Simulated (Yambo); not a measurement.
# WS₂: absorption with the interaction of electron and hole

Tungstenite (WS₂), space group P6₃/mmc (No. 194); a = 3.153 Å and c = 12.323 Å. Yambo solved the Bethe–Salpeter equation on PBE bands, whose empty ones were raised by 0.75 eV, with 6 filled and 4 empty bands. The dashed curve leaves the interaction of electron and hole out. All lines were widened by a Gaussian of 0.38 eV.

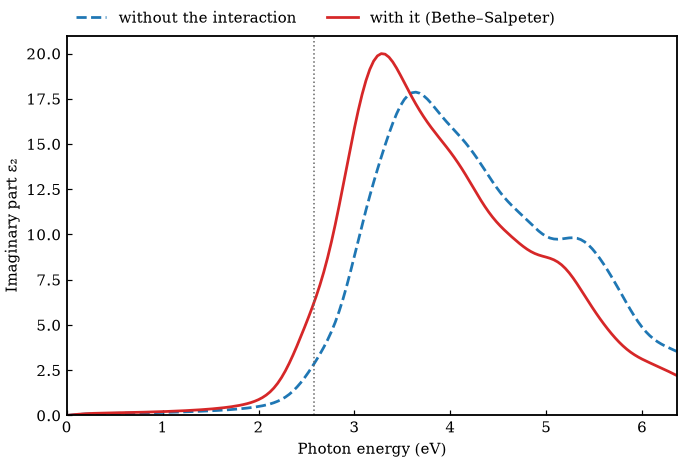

The dotted line marks the smallest vertical gap on the mesh, 2.58 eV. The interaction adds strength to the first part of the spectrum. The tallest peak lies at 3.3 eV with the interaction and at 3.6 eV without.

On a mesh of 15 × 15 × 4 k-points a binding energy isn't settled, but the trend is clear. All energies rest on the gap that was put in, which can be off by over 1 eV. Only the bands nearest the gap take part, so both curves lack strength, most of all at high energy. Spin–orbit coupling, sizeable for W, isn't included.

Values given without a source come from calculations.

Run time: 13 min on 2 MPI ranks × 2 threads of Arm Neoverse V2, shared host (Yambo, BSE, from stored screening, PBE, WS2, 6 atoms, k-mesh 15×15×4, cutoff 62 Ry, 4 empty bands). The earlier runs whose files it reads are not counted.
